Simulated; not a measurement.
**Zn_i (4-fold void) in ZnP2O6 (C2/c): charge-transition levels and formation energies**

Charge states of Zn_i (4-fold void) in ZnP2O6 (C2/c), set against the band edges. Model: a cell of 72 host atoms with 1 Zn put in.

Program: an electronic-structure code. Level of theory: place-levels on PBEsol runs: charge-transition levels and formation energies with image-charge correction and potential alignment at the atomic sites. Results are calculated unless marked as measured.

**1. The starting structure**

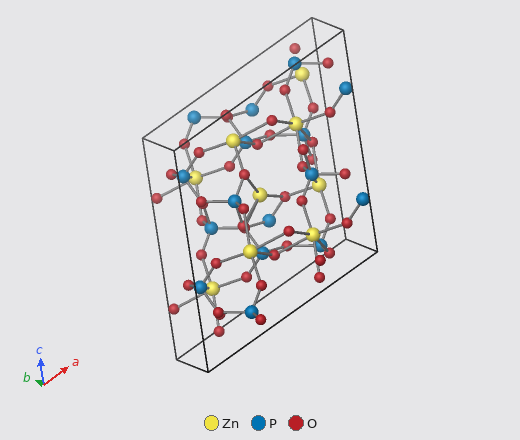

The starting structure, seen slightly off an axis (zinc yellow, phosphorus blue, oxygen red). Bonds to atoms that aren't drawn are left out.

The cell holds 73 atoms: 9 Zn, 16 P and 48 O. Its edges and angles: a = 10.196 Å, b = 9.464 Å, c = 13.214 Å, α = 50.2°, β = 61.9°, γ = 84.4°. It derives from ZnP2O6 (space group C2/c). Nearest the centre at fractional (0.968, 0.282, 0.218): Zn73 at 0.00 Å, O63 at 2.28 Å, O59 at 2.28 Å, O35 at 2.29 Å, O37 at 2.29 Å, O47 at 2.57 Å, O41 at 2.57 Å, P19 at 2.82 Å.

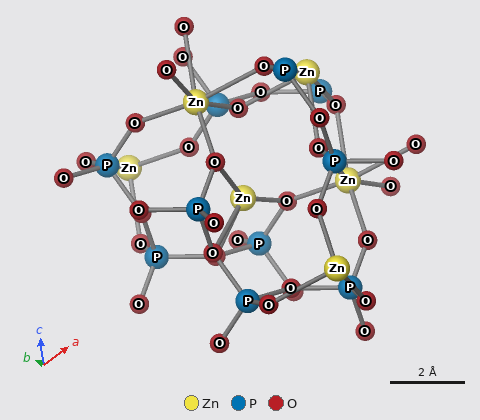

The atoms within 5 Å of the centre.

Known beforehand: the electronic dielectric constant, (2.92, 3.00, 2.95), and the static one, principal values (6.01, 7.97, 7.97), from a response run on this crystal (DFPT, PBEsol) at that run's own cell.

The cell's shortest repeat is 9.5 Å.

**2. What was run first**

A transition level is the Fermi level at which two charge states cost the same, so each charge needs its own total energy, at its own relaxed structure.

Random displacements of about 0.05 Å break the site symmetry at the start, so that the relaxation can reach a distorted minimum if there is one. Forces are taken at one point at (¼, ¼, ¼). The cell holds 1 electron more than the neutral one, with a uniform background that keeps it neutral on the whole. The electron count is odd, so at least one spin is unpaired; this run locks the moment at 1 μB.

The sampling was tested on the host first: at the k-points planned (1x1x1 shifted 0.25 0.25 0.25) its energy lies 0.001 eV an atom from the dense-mesh value, under the bound of 0.02 eV set for this test; that bounds the host's error, not the defect's.

One of the inputs; charge, spin and start change from state to state.

Contents of qm1_M1.relax/input.yaml:

```yaml
crystal:
  lattice:
    - [-1.57311879, 8.88955154, 4.73855647]
    - [8.20324943, 0.0, 4.7203215]
    - [9.77636822, 8.88955154, -0.01823498]
  atoms:
    - { symbol: Zn, position: [0.18413438, 0.06586562, 0.43413438] }
    - { symbol: Zn, position: [0.18413438, 0.06586562, 0.93413438] }
[... 2 atom lines left out ...]
    - { symbol: Zn, position: [0.31586562, 0.43413438, 0.06586562] }
[... 2 atom lines left out ...]
    - { symbol: Zn, position: [0.81586562, 0.93413438, 0.56586562] }
    - { symbol: P, position: [0.21996012, 0.02428816, 0.1899619] }
[... 1 atom line left out ...]
    - { symbol: P, position: [0.71996012, 0.52428816, 0.1899619] }
[... 3 atom lines left out ...]
    - { symbol: P, position: [0.9399619, 0.31578982, 0.46996012] }
    - { symbol: P, position: [0.9399619, 0.31578982, 0.96996012] }
[... 2 atom lines left out ...]
    - { symbol: P, position: [0.78003988, 0.97571184, 0.3100381] }
[... 1 atom line left out ...]
    - { symbol: P, position: [0.0600381, 0.68421018, 0.03003988] }
[... 3 atom lines left out ...]
    - { symbol: O, position: [0.14922367, 0.0433204, 0.10707653] }
[... 5 atom lines left out ...]
    - { symbol: O, position: [0.85707653, 0.45037941, 0.39922367] }
[... 2 atom lines left out ...]
    - { symbol: O, position: [0.35077633, 0.4566796, 0.89292347] }
    - { symbol: O, position: [0.85077633, 0.9566796, 0.39292347] }
[... 1 atom line left out ...]
    - { symbol: O, position: [0.14292347, 0.54962059, 0.10077633] }
[... 3 atom lines left out ...]
    - { symbol: O, position: [0.19737734, 0.14712822, 0.22947684] }
[... 5 atom lines left out ...]
    - { symbol: O, position: [0.97947684, 0.1760176, 0.44737734] }
[... 2 atom lines left out ...]
    - { symbol: O, position: [0.09663666, 0.44198595, 0.90989306] }
[... 4 atom lines left out ...]
    - { symbol: O, position: [0.65989306, 0.30148433, 0.34663666] }
[... 3 atom lines left out ...]
    - { symbol: O, position: [0.90336334, 0.55801405, 0.09010694] }
[... 3 atom lines left out ...]
    - { symbol: O, position: [0.84010694, 0.19851567, 0.15336334] }
[... 9 atom lines left out ...]
    - { symbol: Zn, position: [0.968488, 0.281512, 0.218488] }
  host:
    repeats: [1, 1, 1]
    atoms:
      - { symbol: Zn, position: [0.18413438, 0.06586562, 0.43413438] }
      - { symbol: Zn, position: [0.18413438, 0.06586562, 0.93413438] }
      # ... 70 more atoms of the perfect host
total_charge: -1
basis:
  ecutwfc: 420
  xc_grid: 2
hamiltonian:
  xc: pbesol
kpoints:
  mp_grid: { grid: [1, 1, 1], shift: [0.25, 0.25, 0.25] }
magnetization:
  spin_polarized: true
  initial_magnetization: 1
  spin_locking: { lock_magnetization: hard }
scf:
  occupations: { method: fixed }
  max_iter: 100
output:
  forces: true
  charged_corrections:
    epsilon: [2.92, 3.0, 2.95]
    static_epsilon: [[6.07, 0.0, -0.33], [0.0, 7.97, 0.0], [-0.33, 0.0, 7.91]]
    defect_position: [0.968488, 0.281512, 0.218488]
relax:
  f_tol: 0.02
  max_steps: 80
  random_displacement: { amplitude: 0.05, seed: 282 }
checkpoint:
  write: "../qm1_M1.relax.run"
  compress: false
  write_wavefunctions: true
  write_every: 100000
```

On the command line:

```
> dft run input.yaml --threads 4 --pin off --max-ram 7536MiB --backend cpu --events-out ev --progress --plain --runs-dir out
```

Defect states can disperse in a cell of this size, so the energy is taken again at a 2×2×2 shifted mesh, on the relaxed structure.

The run of this state that the levels use, under PBEsol:

Contents of qm1_M1.point/input.yaml:

```yaml
crystal:
  checkpoint: "../qm1_M1.relax.run"
  host: checkpoint
total_charge: -1
basis:
  ecutwfc: 420
  xc_grid: 2
hamiltonian:
  xc: pbesol
kpoints:
  mp_grid: { grid: [2, 2, 2], shift: [0.5, 0.5, 0.5] }
magnetization:
  spin_polarized: true
  initial_magnetization: 1
  spin_locking: { lock_magnetization: hard }
scf:
  occupations: { method: fermi_dirac, width: 0.01 }
  max_iter: 100
output:
  forces: true
  eigenvalues: true
  charged_corrections:
    epsilon: [2.92, 3.0, 2.95]
    static_epsilon: [[6.07, 0.0, -0.33], [0.0, 7.97, 0.0], [-0.33, 0.0, 7.91]]
    defect_position: [0.968488, 0.281512, 0.218488]
  eigenstates: { localisation: true }
  populations: true
  efg: {}
checkpoint:
  read: "../qm1_M1.relax.run"
  write: "../qm1_M1.point.run"
  compress: false
  write_wavefunctions: false
  write_every: 100000
```

Relaxations under PBEsol at one point at (¼, ¼, ¼); times on 4 threads of Intel Xeon Platinum 8259CL at 2.50GHz (Skylake/Cascade Lake), shared host:

| charge | moment (μB) | occupations | outcome | steps | largest displacement against the far atoms (Å) | time |
| --- | --- | --- | --- | --- | --- | --- |
| −1 | 1 | fixed | converged | 21 | 0.65 | 8 min |
| 0 | 0 | fixed | converged | 20 | 0.59 | 3.8 min |
| +1 | 1 | fixed | converged | 8 | 0.52 | 3.3 min |
| +2 | 0 | fixed | converged | 8 | 0.67 | 1.9 min |

Single points under PBEsol at a 2×2×2 shifted mesh; times on 4 threads of Intel Xeon Platinum 8259CL at 2.50GHz (Skylake/Cascade Lake), shared host:

| charge | moment (μB) | occupations | outcome | time |
| --- | --- | --- | --- | --- |
| −1 | 1 | fermi-dirac | converged | 3.2 min |
| 0 | 0 | fermi-dirac | converged | 86 s |
| +1 | 1 | fermi-dirac | converged | 3.8 min |
| +2 | 0 | fermi-dirac | converged | 78 s |

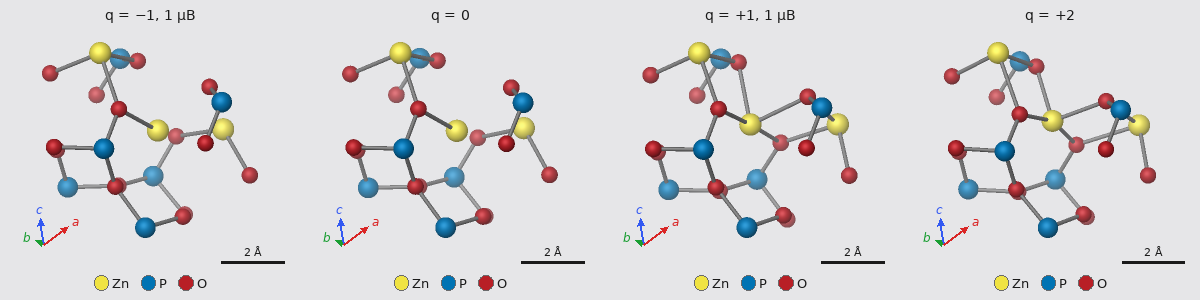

The structures near the centre after relaxation with PBEsol, by charge.

Distances (Å) from Zn73 to the nearest atoms after relaxation with PBEsol:

| charge | moment (μB) | 1. | 2. | 3. | 4. | 5. | 6. |
| --- | --- | --- | --- | --- | --- | --- | --- |
| −1 | 1 | O 2.23 | O 2.32 | Zn 2.37 | O 2.48 | O 2.65 | O 2.74 |
| 0 | 0 | O 2.25 | O 2.35 | Zn 2.40 | O 2.48 | O 2.63 | O 2.71 |
| +1 | 1 | O 2.16 | O 2.16 | O 2.23 | O 2.23 | O 2.77 | O 2.77 |
| +2 | 0 | O 1.95 | O 1.95 | O 2.00 | O 2.00 | O 2.93 | O 2.93 |

**3. Levels against the band edges, PBEsol**

A charged cell interacts with its images and the background, and its potential has another zero than the host's. place-levels removes the first by a point-charge model, screened by the static dielectric constant since the ions have relaxed around the charge, and the second by comparing potentials at atoms far from the defect.

The host is a run of the defect-free crystal in the same cutoffs, grids and k-points, so that basis and sampling errors cancel in part in the differences. Its band edges come from a run of the primitive cell that searches the zone for them. The host is run in a cell of 36 atoms on a matching mesh. Chemical potentials are energies per atom of Zn (hcp), run with the same functional and cutoff.

Contents of levels.point.yaml:

```yaml
host:
  run: host.point.run
  levels_from: { run: edges.point.run }
states: [qm1_M1.point.run, q0.point.run, qp1_M1.point.run, qp2.point.run]
geometry_from:
  qm1_M1.point.run: qm1_M1.relax.run
  q0.point.run: q0.relax.run
  qp1_M1.point.run: qp1_M1.relax.run
  qp2.point.run: qp2.relax.run
  host.point.run: host.relax.run
chemical_potentials:
  Zn:
    energy: -3280.903852
    dataset: "<sha256 of the dataset>"
epsilon: [2.92, 3.0, 2.95]
static_epsilon:
  - [6.07, 0.0, -0.33]
  - [0.0, 7.97, 0.0]
  - [-0.33, 0.0, 7.91]
vertical:
  - { from: qm1_M1.point.run, to: qm1_M1.point_neutral.run }
  - { from: qp1_M1.point.run, to: qp1_M1.point_neutral.run }
  - { from: qp2.point.run, to: qp2.point_neutral.run }
```

On the command line:

```
> dft place-levels levels.point.yaml -- --threads 4 --pin off --max-ram 7536MiB
```

Numbers of over 12 decimals in the logs are rounded to 6 here.

What it wrote:

```text
[... repeated set-up lines and file paths are left out, and long positions are rounded to six places ...]
(+2/+1) 3.699 eV above the valence edge, 1.124 eV under the conduction edge; not on the lower envelope
(+1/0) 3.691 eV above the valence edge, 1.133 eV under the conduction edge; not on the lower envelope
(0/-1) 4.866 eV above the valence edge (+5.678 eV without the band-filling correction), in the conduction band
(+2/0) 3.695 eV above the valence edge, 1.128 eV under the conduction edge: charges between them are lowest nowhere
formation energy of charge +2: -3.894 eV with the Fermi level at the valence edge
formation energy of charge +1: -0.195 eV with the Fermi level at the valence edge
formation energy of charge 0: +3.496 eV with the Fermi level at the valence edge
formation energy of charge -1: +8.362 eV with the Fermi level at the valence edge
vertical -1 to 0: no energy, since no alignment is typed
  the change from vertical[0].from (qm1_M1.point.run) to vertical[0].to (qm1_M1.point_neutral.run): by its potential at epsilon [2.92, 3, 2.95] it stands at 0.790 0.380 0.472, with an rms radius of about 5.1 Å (3.0 2.9 3.0 Å across the planes of the cell's [...]
vertical +1 to 0: no energy, since no alignment is typed
  the change from vertical[1].from (qp1_M1.point.run) to vertical[1].to (qp1_M1.point_neutral.run): by its spins about the atoms it stands at 0.994 0.228 0.245, with an rms radius of about 2.5 Å (1.4 1.5 1.4 Å across the planes of the cell's vectors); [...]
vertical +2 to 0: no energy, since no alignment is typed
  the change from vertical[2].from (qp2.point.run) to vertical[2].to (qp2.point_neutral.run): by its potential at epsilon [2.92, 3, 2.95] it stands at 0.982 0.226 0.231, with an rms radius of about 3.9 Å (2.3 2.2 2.3 Å across the planes of the cell's [...]
  edges by pbesol of host.levels_from (edges.point.run), its mesh sampled to repeats of 29.96 Å (the valence edge +0.046 eV and the conduction edge -0.388 eV from those of the host's own run), gap 4.823 eV; the host is sampled to repeats of 20.39 Å
  the defect's cells are sampled to repeats of 20.39 Å, like sampling
  charge +2: -68329.3475 eV with its correction of +1.478 eV, at epsilon [[6.07, 0, -0.33], [0, 7.97, 0], [-0.33, 0, 7.91]], aligned at sites: +0.1357 eV, mean over 37 atomic sites at or beyond 4.73 Å from the defect at [0.9685, 0.2815, 0.2185], with [...]
  charge +1: -68321.3278 eV with its correction of +0.500 eV, at epsilon [[6.07, 0, -0.33], [0, 7.97, 0], [-0.33, 0, 7.91]], aligned at sites: +0.1986 eV, mean over 37 atomic sites at or beyond 4.73 Å from the defect at [0.9685, 0.2815, 0.2185], with [...]
  charge 0: +0.000 eV for its dipole among its images, +0.009 omitted
  charge -1: -68303.3183 eV with its correction of -0.114 eV, at epsilon [[6.07, 0, -0.33], [0, 7.97, 0], [-0.33, 0, 7.91]], aligned at sites: +0.4160 eV, mean over 37 atomic sites at or beyond 4.73 Å from the defect at [0.9685, 0.2815, 0.2185], with [...]
  of states[3] (qp2.point.run): it parts from the run at its places by a charge that spreads by about 2.2 Å along one vector (1.2 Å or more is wide), by its potential at epsilon [2.92, 3, 2.95], taken for that of held ions (one typed too small widens it), [...]
  of states[2] (qp1_M1.point.run): it parts from the run at its places by a charge that spreads by about 1.5 Å along one vector (1.2 Å or more is wide), by the spins about the atoms, where the cell does not tell a trapped carrier from a band state. [...]
  of states[1] (q0.point.run): its displacements don't fall off away from the defect: farther atoms stand 0.077 Å off the host's places. [...]
  of states[0] (qm1_M1.point.run): it parts from the run at its places by a charge that spreads by about 2.9 Å along one vector (1.2 Å or more is wide), by its potential at epsilon [2.92, 3, 2.95], taken for that of held ions (one typed too small widens it), [...]
  of vertical[0].from (qm1_M1.point.run): its displacements don't fall off away from the defect: farther atoms stand 0.086 Å off the host's places. [...]
  of vertical[0].to (qm1_M1.point_neutral.run): its displacements don't fall off away from the defect: farther atoms stand 0.086 Å off the host's places. [...]
  of vertical[1].from (qp1_M1.point.run): its displacements don't fall off away from the defect: farther atoms stand 0.035 Å off the host's places. [...]
  of vertical[1].to (qp1_M1.point_neutral.run): its displacements don't fall off away from the defect: farther atoms stand 0.035 Å off the host's places. [...]
  of vertical[2].from (qp2.point.run): its displacements don't fall off away from the defect: farther atoms stand 0.041 Å off the host's places. [...]
  of vertical[2].to (qp2.point_neutral.run): its displacements don't fall off away from the defect: farther atoms stand 0.041 Å off the host's places. [...]
```

The job ended after 0.79 s (4 threads of Intel Xeon Platinum 8259CL at 2.50GHz (Skylake/Cascade Lake), shared host).

Under PBEsol the gap is 4.82 eV, (+2/+1) 3.70, (+1/0) 3.69, (0/−1) 4.87 (outside the gap) (with band filling) eV; the steps are inverted, so the lowest state changes at (+2/0) 3.70 eV.

Levels between the charges placed, in eV above the valence top:

|  | gap (eV) | (+2/+1) | (+1/0) | (0/−1) |
| --- | --- | --- | --- | --- |
| PBEsol | 4.82 | 3.70 | 3.69 | 4.87 |

Corrections by state:

| charge | moment (μB) | image terms and alignment (eV) | band filling (eV) | ε used | over the lowest of its charge, as the program ranks them, band filling apart (eV) |
| --- | --- | --- | --- | --- | --- |
| +2 | 0.0 | 1.478 | - | principal values (6.01, 7.97, 7.97) | 0.000 |
| +1 | 1.0 | 0.500 | - | principal values (6.01, 7.97, 7.97) | 0.000 |
| 0 | 0.0 | 0.000 | - | - | 0.000 |
| −1 | 1.0 | -0.114 | -0.812 | principal values (6.01, 7.97, 7.97) | 0.000 |

The charged structures listed were also run neutral, and place-levels reads from each pair, by the potential or the spins, how wide the charge is by which they differ; that can be the carrier of either run.

| charge | rms radius (Å) | spread where it is widest against the cell (Å) | wide from (Å) | reading |
| --- | --- | --- | --- | --- |
| +2 | 3.9 | 2.19 | 1.20 | wide |
| +1 | 2.5 | 1.54 | 1.20 | wide |
| −1 | 5.1 | 2.89 | 1.20 | wide |

The neutral runs of these pairs need not share the spin of the lowest neutral state, and very wide values only mean spread over the cell.

From the program's caveats on the states, each cut to its opening words:

- charge +2: it parts from the run at its places by a charge that spreads by about 2.2 Å along one vector (1.2 Å or more is wide), by its potential at epsilon [2.92, 3, [...]
- charge +2: its displacements don't fall off away from the defect: farther atoms stand 0.041 Å off the host's places
- charge +1 (1 μB): it parts from the run at its places by a charge that spreads by about 1.5 Å along one vector (1.2 Å or more is wide), by the spins about the atoms, where the [...]
- charge +1 (1 μB): its displacements don't fall off away from the defect: farther atoms stand 0.035 Å off the host's places
- charge 0: its displacements don't fall off away from the defect: farther atoms stand 0.077 Å off the host's places
- charge −1 (1 μB): it parts from the run at its places by a charge that spreads by about 2.9 Å along one vector (1.2 Å or more is wide), by its potential at epsilon [2.92, 3, [...]
- charge −1 (1 μB): a band-filling correction moves a carrier to the host's band edge, which changes its energy by -0.812 eV
- charge −1 (1 μB): its displacements don't fall off away from the defect: farther atoms stand 0.086 Å off the host's places
- charge −1 (1 μB): its moments are held at its close (magnetization.spin_locking), by a field of 0.172 eV a Bohr magneton, and its energy and levels are of the state that this [...]

Chemical potentials of the elements' reference phases, run alike. Formation energies (elemental references), with the Fermi level at the valence top and at the conduction bottom (gap 4.82 eV):

| charge | at valence top (eV) | at conduction bottom (eV) | correction included (eV) |
| --- | --- | --- | --- |
| +2 | -3.89 | 5.75 | 1.48 |
| +1 | -0.19 | 4.63 | 0.50 |
| 0 | 3.50 | 3.50 | 0.00 |
| −1 | 8.36 | 3.54 | -0.93 |

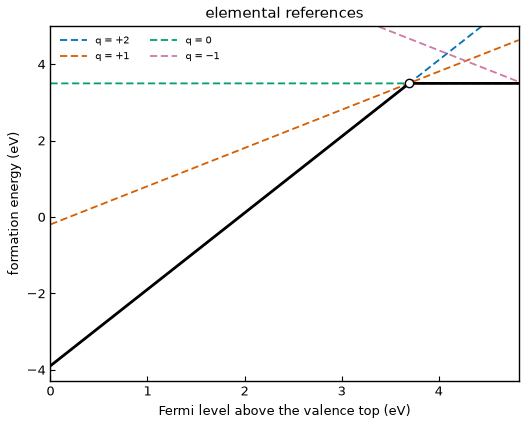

Formation energy against Fermi level; the thick line follows the lowest charge state and circles mark the transition levels.

The charge transition levels (eV, zero at the valence-band top of the host):

|  | conduction bottom | valence top |
| --- | --- | --- |
| Zn_i (4-fold void) | 4.82 | 0.00 |

|  | level | energy (eV) |
| --- | --- | --- |
| Zn_i (4-fold void) | (+2/0) | 3.70 |
| Zn_i (4-fold void) | (0/−1) | 4.87 |

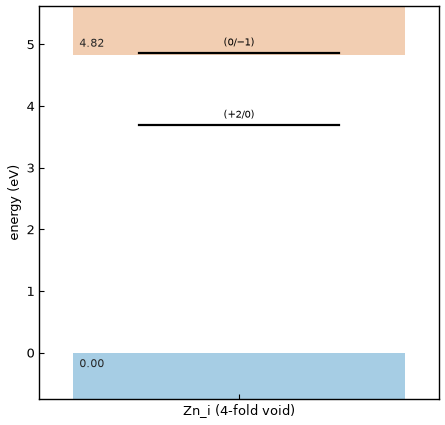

Charge transition levels. Shaded: valence and conduction bands.

[end of part 1 of 2]

[Logs are printed without paths, hosts, clocks, repeated set-up lines and the standing remarks that a program may print on its own settings, such as how far it seeks lower states.]

[Hosts, paths, dates, database ids (printed as entryN), source tags and the programs' standing remarks are cut or masked in the printed files.]

[Where a table of states has a column of steps, it counts the stored structures, which are thinned; the runs took as many ionic steps or more.]

[A defect's name tells the site on which it was built; relaxed atoms can leave that site.]

[For some hosts the program warned that the k-mesh of the response run may be too coarse for force constants and the static dielectric constant; such warnings are not shown here.]
